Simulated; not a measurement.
# Cs2MnCl4: which magnetic order is lowest

Does Cs2MnCl4 prefer parallel or opposed moments?

Program: an electronic-structure code. Level of theory: PBEsol with U = 4 eV on Mn d; plane-wave spin-polarised DFT, collinear, default PAW files, self-consistent single point. Results are calculated unless marked as measured.

### 1. The starting structure

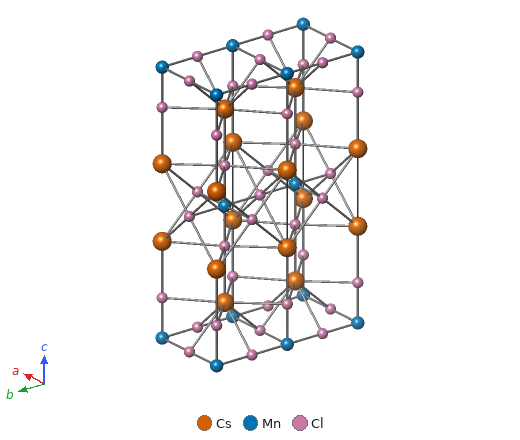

The cell as given, from a free direction (caesium orange, manganese blue, chlorine pink). 1×2×1 cells are drawn. This picture shows the conventional cell, with its axes. Some periodic images of atoms are drawn too.

### 2. Order 1, typed as ferro +

The density is converged from the given moments; the state reached depends on that start.

All moments start parallel, the simplest order.

Contents of input.yaml:

```yaml
crystal:
  lattice:
    - [-2.570092195, 2.570092195, 8.49526363]
    - [2.570092195, -2.570092195, 8.49526363]
    - [2.570092195, 2.570092195, -8.49526363]
  atoms:
    - { symbol: Cs, position: [0.35680237, 0.35680237, 0.0] }
    - { symbol: Cs, position: [0.64319763, 0.64319763, 0.0] }
    - { symbol: Mn, position: [0.0, 0.0, 0.0], spin: 4.5 }
    - { symbol: Cl, position: [0.14851581, 0.14851581, 0.0] }
    - { symbol: Cl, position: [0.85148419, 0.85148419, 0.0] }
    - { symbol: Cl, position: [0.5, 0.0, 0.5] }
    - { symbol: Cl, position: [0.0, 0.5, 0.5] }
magnetization:
  spin_polarized: true
kpoints:
  mp_grid: { grid: [6, 6, 6] }
hamiltonian:
  xc: pbesol
  hubbard:
    sites: [{ species: Mn, l: d, u_eff: 4.0 }]
    projectors: ortho-atomic
scf:
  occupations: { method: fermi_dirac, width: 0.02 }
checkpoint:
  write: ground.run
  compress: false
  write_wavefunctions: false
  write_every: 100000
```

Started as:

```
$ dft run input.yaml --threads 4 --pin off --max-ram 15360MiB --backend cpu --events-out ev --progress --plain --runs-dir out
```

Numbers of over 12 decimals in the logs are rounded to 6 here.

The log of the run:

```text
basis.fft_grid_basis auto: the FFT boxes are laid along the combinations [[1, 0, 1], [0, 1, 1], [0, 0, 1]] of the cell's own vectors, 5.140, 5.140 and 9.240 Å long. The dense box has 36×36×64 points. Along the cell's own vectors, as sized, it would have 64×64×64, 3.16 times as many. Of the 16 symmetry operations that the crystal satisfies within crystal.symmetry.tolerance (time reversal apart; of a slab, those that k [...]
Engine: dft, aarch64-unknown-linux-gnu
Pseudopotentials: kind: paw
Pseudopotential: Cs, paw, valence charge 9, recommended cutoff 420 eV (normal), Cs.paw
Pseudopotential: Mn, paw, valence charge 15, recommended cutoff 420 eV (normal), Mn.paw
Pseudopotential: Cl, paw, valence charge 7, recommended cutoff 420 eV (normal), Cl.paw
Functional definition: PBEsol
  exchange = pbesol_x
  correlation = pbesol_c
Crystal: 7 atoms, lattice volume = 224.458 Å³
Basis set: ecut = 420 eV, 4413 PW (Γ), FFT grids on a1+a3, a2+a3, a3
Bands: 40, of which v1, the nominal top of the filled ones, is band 31 counted from 1 (30 counted from 0)
Symmetry: 16 space group operations
Space group: I4/mmm (ITA 139), of the structure as read, at distance tolerance 6.1e-5 Å
Magnetic group: BNS 139.531 (UNI 1191), of the structure as read, at distance tolerance 6.1e-5 Å
k-points: 30 of 216
Non-local potential: Cs, projectors of the file, l = 0: 3, l = 1: 2, l = 2: 2, l = 3: 2
Non-local potential: Mn, projectors of the file, l = 0: 3, l = 1: 2, l = 2: 3, l = 3: 1
Non-local potential: Cl, projectors of the file, l = 0: 2, l = 1: 2, l = 2: 2
PAW form: soft (Blöchl's): semilocal exchange-correlation on the pseudo side does not see the compensation charge
PAW frozen core: Cs, regenerated for the run's functional, and the local potential with it (the file was generated under x = pbe(κ = 0.804, μ = 0.219515), c = pbe(β = 0.066725))
PAW frozen core: Mn, regenerated for the run's functional, and the local potential with it (the file was generated under x = pbe(κ = 0.804, μ = 0.219515), c = pbe(β = 0.066725))
PAW frozen core: Cl, regenerated for the run's functional, and the local potential with it (the file was generated under x = pbe(κ = 0.804, μ = 0.219515), c = pbe(β = 0.066725))
PAW one-centre angular grid: Cs, 194 points (default); XC on 64 Gauss nodes
PAW one-centre angular grid: Mn, 590 points (default); XC on 64 Gauss nodes
PAW one-centre angular grid: Cl, 110 points (default); XC on 64 Gauss nodes
Initial density: superposition of atomic densities (chi_scale 0.1, normalization cell, long waves kept (reshape's long-wave potential 0.12 eV rms))
Starting moments: Σ|m| = 4.5 μB on 1 of 7 sites
Initial wavefunctions: pseudopotential atomic-orbital guess
Functional: x = pbesol(κ = 0.804, μ = 0.123457), c = pbesol(β = 0.046)
SCF iter   1: F=—  HF=-19297.848473 eV  |F-HF|=—  |Δ(HF+E_count)|=         —  Δρ=4.10e-2 (↑4.10e-2 ↓3.57e-2)  dr2=1.56e1  dr2_m=1.00e-1  M=5.000 μB ∫|m|=5.000 μB  β_m=1.00  ethr=3.10e-3  ⟨swp⟩=9.1  Hψ=11152  notcnv=0
preconditioner: auto → Resta (q_TF=auto, 2.196 Å⁻¹)  ε∞=4.1  [insulator: Δε(μ)=0.285 eV  Ē_g=9.916 eV  σ=0.020 eV  W_gap=1.00  n_scr=32 (ndim 8)  ℏωp=17.3 eV  f_vac=0.029  D(μ)=0.00/eV (n_scr^D=0)  ε∞_Penn≈4.1]
spin=Collinear: Resta preconditioning applied to the charge; magnetization (m = ρ↑ − ρ↓) channel mixes plain (no charge-response kernel on spin).
SCF iter   2: F=—  HF=-19295.002145 eV  |F-HF|=—  |Δ(HF+E_count)|=    2.85e0  Δρ=1.91e-2 (↑1.91e-2 ↓1.10e-2)  dr2=2.44e0  dr2_m=2.53e-1  M=5.000 μB ∫|m|=5.007 μB  β_m=1.00  ethr=3.10e-3  ⟨swp⟩=3.8  Hψ=5626  notcnv=0  defer=194
SCF iter   3: F=—  HF=-19294.355964 eV  |F-HF|=—  |Δ(HF+E_count)|=   6.46e-1  Δρ=5.90e-3 (↑5.90e-3 ↓5.09e-3)  dr2=7.81e-1  dr2_m=4.39e-3  M=5.000 μB ∫|m|=5.011 μB  β_m=1.00  ethr=3.10e-3  ⟨swp⟩=3.3  Hψ=4057  notcnv=0  defer=193
SCF iter   4: F=—  HF=-19294.162314 eV  |F-HF|=—  |Δ(HF+E_count)|=   1.94e-1  Δρ=3.07e-3 (↑2.77e-3 ↓3.07e-3)  dr2=1.15e-1  dr2_m=3.16e-4  M=5.000 μB ∫|m|=5.011 μB  β_m=1.00  ethr=1.28e-3  ⟨swp⟩=3.4  Hψ=4922  notcnv=0  defer=218
SCF iter   5: F=—  HF=-19294.185007 eV  |F-HF|=—  |Δ(HF+E_count)|=   2.27e-2  Δρ=1.25e-3 (↑1.25e-3 ↓1.05e-3)  dr2=9.45e-3  dr2_m=1.40e-4  M=5.000 μB ∫|m|=5.012 μB  β_m=0.30  ethr=1.88e-4  ⟨swp⟩=3.3  Hψ=4796  notcnv=0  defer=240
Mixer restart at iter 5: flushing history
spin-set hold released at iteration 5 (site moments contracting): the magnetisation degrees of freedom join the quasi-Newton model from the next iteration; the mixer history was flushed
SCF iter   6: F=—  HF=-19294.203888 eV  |F-HF|=—  |Δ(HF+E_count)|=   1.89e-2  Δρ=7.82e-4 (↑7.80e-4 ↓7.82e-4)  dr2=5.25e-3  dr2_m=1.75e-5  M=5.000 μB ∫|m|=5.012 μB  β_m=0.62  ethr=1.55e-5  ⟨swp⟩=2.5  Hψ=3945  notcnv=0  defer=241
SCF iter   7: F=—  HF=-19294.225954 eV  |F-HF|=—  |Δ(HF+E_count)|=   2.21e-2  Δρ=5.27e-4 (↑5.27e-4 ↓2.09e-4)  dr2=8.25e-4  dr2_m=8.41e-5  M=5.000 μB ∫|m|=5.012 μB  β_m=0.57  ethr=8.61e-6  ⟨swp⟩=2.8  Hψ=4423  notcnv=0  defer=241
SCF iter   8: F=—  HF=-19294.226357 eV  |F-HF|=—  |Δ(HF+E_count)|=   4.03e-4  Δρ=1.14e-4 (↑1.14e-4 ↓9.62e-5)  dr2=1.52e-4  dr2_m=3.18e-6  M=5.000 μB ∫|m|=5.012 μB  β_m=0.79  ethr=1.35e-6  ⟨swp⟩=2.3  Hψ=4283  notcnv=0  defer=241
SCF iter   9: F=—  HF=-19294.226798 eV  |F-HF|=—  |Δ(HF+E_count)|=   4.41e-4  Δρ=2.95e-5 (↑2.95e-5 ↓2.49e-5)  dr2=1.04e-5  dr2_m=3.32e-7  M=5.000 μB ∫|m|=5.012 μB  β_m=0.89  ethr=2.49e-7  ⟨swp⟩=2.0  Hψ=3764  notcnv=0  defer=241
SCF iter  10: F=—  HF=-19294.226834 eV  |F-HF|=—  |Δ(HF+E_count)|=   3.68e-5  Δρ=1.34e-5 (↑1.34e-5 ↓8.51e-6)  dr2=1.78e-6  dr2_m=3.03e-8  M=5.000 μB ∫|m|=5.012 μB  β_m=0.95  ethr=1.70e-8  ⟨swp⟩=2.0  Hψ=3813  notcnv=0  defer=241
SCF iter  11: F=—  HF=-19294.226840 eV  |F-HF|=—  |Δ(HF+E_count)|=   5.18e-6  Δρ=3.46e-6 (↑3.46e-6 ↓3.34e-6)  dr2=1.78e-7  dr2_m=8.87e-10  M=5.000 μB ∫|m|=5.012 μB  β_m=0.97  ethr=2.91e-9  ⟨swp⟩=2.0  Hψ=3506  notcnv=0  defer=241
iter 12 met the thresholds in force, and the SCF goes on: an eigenvalue changes by 0.61 meV, over its tolerance of 0.50 meV (output.eigenvalues, Limitations)
SCF iter  12: F=-19294.226840 eV  HF=-19294.226840 eV  |F-HF|=5.64e-9  |Δ(HF+E_count)|=   3.48e-7  Δρ=2.14e-6 (↑2.14e-6 ↓9.06e-7)  dr2=1.56e-8  dr2_m=1.16e-9  M=5.000 μB ∫|m|=5.012 μB  β_m=0.99  ethr=1.64e-10  ⟨swp⟩=3.0  Hψ=5082  notcnv=0
SCF iter  13: F=-19294.226840 eV  HF=-19294.226840 eV  |F-HF|=9.82e-11  |Δ(HF+E_count)|=   1.49e-8  Δρ=2.96e-7 (↑2.96e-7 ↓1.60e-7)  dr2=4.78e-10  dr2_m=2.76e-11  M=5.000 μB ∫|m|=5.012 μB  ethr=2.56e-11  ⟨swp⟩=1.0  Hψ=6628  notcnv=0
SCF 1 converged in 13 iterations: F = -19294.226840 eV  dr2 = 4.78e-10
  greatest PAW one-centre occupation: 1.003 electrons in one spin orbital (limit 2), on the Mn atom at site 2 (counted from 0), in its partial waves of l = 1
SCF converged after 13 iterations
an eigenvalue changed by more than its tolerance at an iteration that met the thresholds in force, so the SCF went on 1 time: the last check found none over its tolerance
Magnetization: 5.0000 μB (33.0000 up, 28.0000 down)
Absolute magnetization: 5.0126 μB (∫|ρ↑−ρ↓|, with the PAW one-centre terms)
Spin contamination: 0.0090 ħ² per cell (⟨S²⟩ above its minimum at these occupations)
Per-site moments (μB) at R_I (Å): [(0.00105926, 1.459796), (0.00105926, 1.459796), (4.481879, 1.040887), (0.018270, 1.040887), (0.018270, 1.040887), (0.036156, 1.060163), (0.036156, 1.060163)]
Free energy (F): -19294.226840 eV
Harris-Foulkes:  -19294.226840 eV  (|F-HF|=9.82e-11)
Internal energy: -19294.226840 eV  (E = F + TS)
E sigma→0 (E₀):  -19294.226840 eV
Fermi energy:    5.115354 eV
--- Per-component energies (eV) ---
  E_band       = -572.192571
  E_kinetic    = 1225.848548
  E_local      = -5452.536066  (includes V_loc(G=0)·N_el)
  E_nonlocal   = 433.548589
  E_hartree    = 2225.594567
  E_xc         = -879.512501
  E_vxc        = -879.314972  (∫ρ·V_xc dr)
  E_hubbard    = 0.507916  (on-site DFT+U / exact-exchange correction)
  E_vhub       = -9.460725  (the Hubbard potential's part of the band-sum identity)
  E_paw        = -13812.244090  (= ΣΔE_a)
  E_vpaw       = -341.468804  (= ΣTr[D̂ρ^β])
  E_aug_tail   = 0.000358  (compensation charges beyond the density's cutoff)
  E_ewald      = -3036.205859
  E_core_change = 0.771699  (= ΣΔE_core)
  E_smearing   = -0.000000  (= −TS)
  E_closure    = -0.000000  (closes the sum)
  Σ components = -19294.226840   (vs F -19294.226840, Δ=0.00e0)
Occupation matrices written to <dir>
```

Wall time 15 s (4 threads of Arm Neoverse V1, shared host); peak memory 0.93 GiB.

In the SCF lines HF is the Harris–Foulkes energy and dr2 the Hartree energy of the density residual, in eV; the loop may stop once dr2 is under the threshold and the program's other checks hold. Hψ counts applications of the Hamiltonian.

Site moment by atom:

| atom | site moment (μB) |
| --- | --- |
| Cs1 | 0.00 |
| Cs2 | 0.00 |
| Mn3 | 4.48 |
| Cl4 | 0.02 |
| Cl5 | 0.02 |
| Cl6 | 0.04 |
| Cl7 | 0.04 |

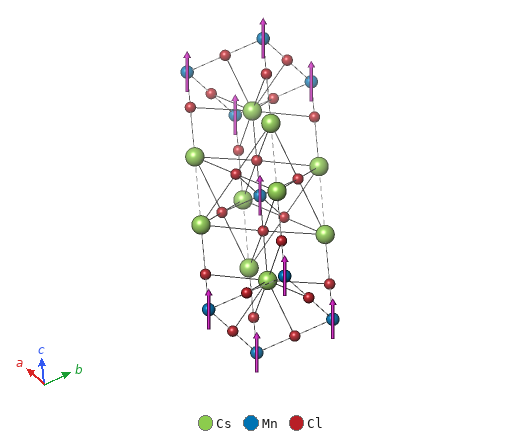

Site moment as arrows, the longest 4.48 μB. Up and down stand for the sign. Arrows give size and sign along the axis of quantisation, drawn up and down the page. Some periodic images of atoms are drawn too.

The run ends ferromagnetic, with moments up to 4.48 μB.

### 3. Run 2 (antiferro q=(0,0,1/2) +−)

Wavevectors q are in fractions of the reciprocal vectors of the first cell as typed.

Now an order with opposed moments, at the same cutoff and smearing.

To compare like with like, the orbital state of the lowest run so far is carried over.

This order needs a doubled cell of 14 atoms.

Contents of input.yaml:

```yaml
crystal:
  lattice:
    - [-2.570092195, 2.570092195, 8.49526363]
    - [2.570092195, -2.570092195, 8.49526363]
    - [5.14018439, 5.14018439, -16.99052726]
  atoms:
    - { symbol: Cs, position: [0.35680237, 0.35680237, 0.0] }
    - { symbol: Cs, position: [0.35680237, 0.35680237, 0.5] }
    - { symbol: Cs, position: [0.64319763, 0.64319763, 0.0] }
    - { symbol: Cs, position: [0.64319763, 0.64319763, 0.5] }
    - { symbol: Mn, position: [0.0, 0.0, 0.0], spin: 4.5 }
    - { symbol: Mn, position: [0.0, 0.0, 0.5], spin: -4.5 }
    - { symbol: Cl, position: [0.14851581, 0.14851581, 0.0] }
    - { symbol: Cl, position: [0.14851581, 0.14851581, 0.5] }
    - { symbol: Cl, position: [0.85148419, 0.85148419, 0.0] }
    - { symbol: Cl, position: [0.85148419, 0.85148419, 0.5] }
    - { symbol: Cl, position: [0.5, 0.0, 0.25] }
    - { symbol: Cl, position: [0.5, 0.0, 0.75] }
    - { symbol: Cl, position: [0.0, 0.5, 0.25] }
    - { symbol: Cl, position: [0.0, 0.5, 0.75] }
magnetization:
  spin_polarized: true
kpoints:
  mp_grid: { grid: [6, 6, 3] }
hamiltonian:
  xc: pbesol
  hubbard:
    occupation_matrices:
      a2_more:
        matrix:
          - [0.994, 0.0, 0.0, 0.0, 0.0]
          - [0.0, 0.998, 0.0, 0.0, 0.0]
          - [0.0, 0.0, 0.998, 0.0, 0.0]
          - [0.0, 0.0, 0.0, 0.9937, 0.0]
          - [0.0, 0.0, 0.0, 0.0, 0.998]
      a2_less:
        matrix:
          - [0.1, 0.0, 0.0, 0.0, 0.0]
          - [0.0, 0.0265, 0.0, 0.0, 0.0]
          - [0.0, 0.0, 0.0265, 0.0, 0.0]
          - [0.0, 0.0, 0.0, 0.079, 0.0]
          - [0.0, 0.0, 0.0, 0.0, 0.0234]
    sites:
      - { site: 4, l: d, u_eff: 4.0, starting_ns: [{ spin: up, occupation_matrix: a2_more }, { spin: down, occupation_matrix: a2_less }] }
      - { site: 5, l: d, u_eff: 4.0, starting_ns: [{ spin: up, occupation_matrix: a2_less }, { spin: down, occupation_matrix: a2_more }] }
    projectors: ortho-atomic
scf:
  occupations: { method: fermi_dirac, width: 0.02 }
  lower_state_search: "off"
checkpoint:
  write: ground.run
  compress: false
  write_wavefunctions: false
  write_every: 100000
output:
  write_density: true
  write_potential: true
  elf: true
  volumetric_format: npy
```

The log of the run:

```text
[...]
Crystal: 14 atoms, lattice volume = 448.915 Å³
Basis set: ecut = 420 eV, 8777 PW (Γ), FFT grids on a1−a2, a2, a1+a2+a3
Bands: 80, of which v1, the nominal top of the filled ones, is band 61 counted from 1 (60 counted from 0)
Symmetry: 8 space group operations
[...]
k-points: 26 of 108
[...]
Starting moments: Σ|m| = 9 μB on 2 of 14 sites
Starting magnetic order: antiferromagnet; a translation exchanges its spin sublattices: spin-degenerate at every k-point
[...]
SCF iter   1: F=—  HF=-38596.085384 eV  |F-HF|=—  |Δ(HF+E_count)|=         —  Δρ=4.01e-2 (↑4.01e-2 ↓4.01e-2)  dr2=3.43e1  dr2_m=1.12e-1  M=0.000 μB ∫|m|=8.827 μB  β_m=1.00  ethr=3.10e-3  ⟨swp⟩=7.8  Hψ=8913  notcnv=0  defer=70
[...]
SCF iter  12: F=-38588.490393 eV  HF=-38588.490393 eV  |F-HF|=1.68e-8  |Δ(HF+E_count)|=   8.63e-7  Δρ=1.45e-6 (↑1.45e-6 ↓1.45e-6)  dr2=3.14e-8  dr2_m=1.19e-9  M=0.000 μB ∫|m|=9.782 μB  ethr=8.20e-11  ⟨swp⟩=16.6  Hψ=11504  notcnv=0
SCF 1 converged in 12 iterations: F = -38588.490393 eV  dr2 = 3.14e-8
[...]
SCF converged after 12 iterations
Magnetization: 0.0000 μB (61.0000 up, 61.0000 down)
Absolute magnetization: 9.7840 μB (∫|ρ↑−ρ↓|, with the PAW one-centre terms)
[...]
Per-site moments (μB) at R_I (Å): [(0.000599783, 1.459796), (-0.000599783, 1.459796), (0.000599783, 1.459796), (-0.000599783, 1.459796), (4.454563, 1.040887), (-4.454563, 1.040887), (0.014197, 1.040887), (-0.014197, 1.040887), (0.014197, 1.040887), (-0.014197, 1.040887), (3.612975313740425e-16, 1.060163), (-3.6501911679775664e-16, 1.060163), (1.0552018775744107e-16, 1.060163), (-1.1495649329327137e-16, 1.060163)]
Free energy (F): -38588.490393 eV
[...]
Internal energy: -38588.490393 eV  (E = F + TS)
E sigma→0 (E₀):  -38588.490393 eV
Fermi energy:    4.920016 eV
[...]
--- Specified on-site occupations, and those of the state reported ---
  electrons in the specified blocks: 10.4742 specified, 10.5029 found
  site 4 (l=d) ↓: largest change of an orbital's occupation 0.0103; electrons 0.2554 specified, 0.2700 found; spectral distance 0.0109
  site 5 (l=d) ↑: largest change of an orbital's occupation 0.0103; electrons 0.2554 specified, 0.2700 found; spectral distance 0.0109
[...]
--- Band table (eV; the first three rows and the last of 52) ---
  k-point 0 ↑: bands = [... 57 lower, 2.3174, 2.3334, 2.3581, 2.5847, 6.9687, 7.5463, 7.6330, 7.6604, ... 15 higher]
  k-point 1 ↑: bands = [... 57 lower, 2.2451, 2.2672, 2.5311, 2.7085, 7.5398, 7.6001, 7.6647, 7.6837, ... 15 higher]
  k-point 2 ↑: bands = [... 57 lower, 2.2381, 2.2998, 2.3611, 2.6952, 7.3454, 7.5882, 7.6253, 7.6638, ... 15 higher]
  k-point 25 ↓: bands = [... 57 lower, 2.1787, 2.2793, 2.5314, 2.7941, 7.5539, 7.6360, 7.7101, 7.7661, ... 15 higher]
Occupation matrices written to <dir>
```

Run time: 30 s. Hardware: 4 threads; peak memory 2.1 GiB; 2 min of CPU time.

Site moment by atom:

| atom | site moment (μB) |
| --- | --- |
| Cs1 | 0.00 |
| Cs2 | 0.00 |
| Cs3 | 0.00 |
| Cs4 | 0.00 |
| Mn5 | 4.45 |
| Mn6 | -4.45 |
| Cl7 | 0.01 |
| Cl8 | -0.01 |
| Cl9 | 0.01 |
| Cl10 | -0.01 |
| Cl11 | 0.00 |
| Cl12 | 0.00 |
| Cl13 | 0.00 |
| Cl14 | 0.00 |

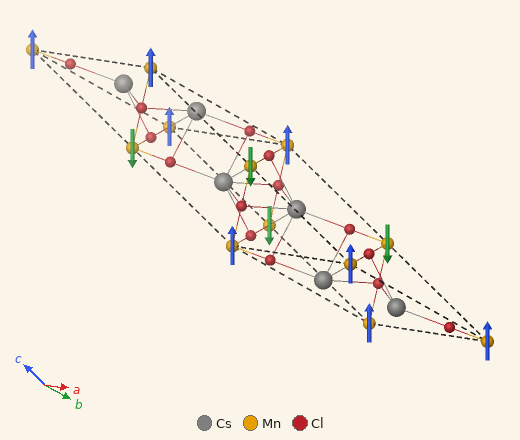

Site moment as arrows, the longest 4.45 μB. Up and down stand for the sign. Arrows give size and sign along the axis of quantisation, drawn up and down the page. The two directions have two colours. Some periodic images of atoms are drawn too.

The run ends antiferromagnetic, with moments up to 4.45 μB, 2.62 meV an atom below the first run in free energy.

(Continued in part 2 of 2.)

[Logs and program files are shortened in this print: banners, set-up blocks, solver, clock and traceback lines can be left out without a mark of their own.]

[Logs are printed without paths, hosts, clocks, repeated set-up lines and the standing remarks that a program may print on its own settings, such as how far it seeks lower states.]

[Hosts, paths, dates, database ids (printed as entryN), source tags and the programs' standing remarks are cut or masked in the printed files.]

[Where a cell is said to come from a database of computed structures, the database is the Materials Project.]
